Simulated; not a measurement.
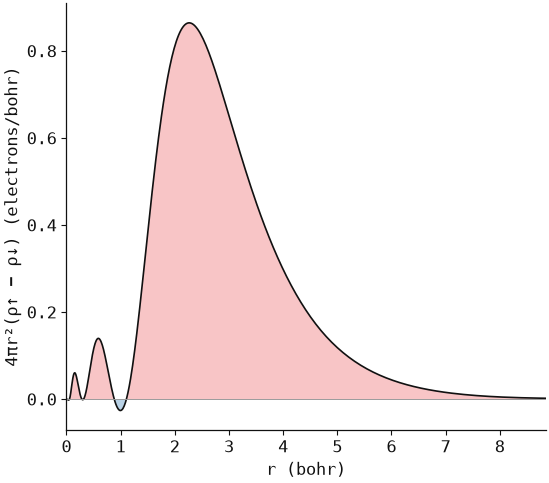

The lanthanum ion La⁺ in the configuration [Xe] 5d2 (high spin). Theory: scalar-relativistic Kohn-Sham, RPBE, spin-polarised, spherical densities, finite nucleus (computed with the in-house radial solver).

The plot shows the radial spin density.

Question: What does the plot show?

Answer: The curve integrates to 2 unpaired electrons, held by 5d (+2). Its largest value, 0.864 electrons/bohr, lies near r = 2.3 bohr. Regions of the opposite sign hold 0.0040 electrons in all, from the polarisation of filled shells.

The run behind this took 0.31 s of wall time on one thread (processor not recorded).
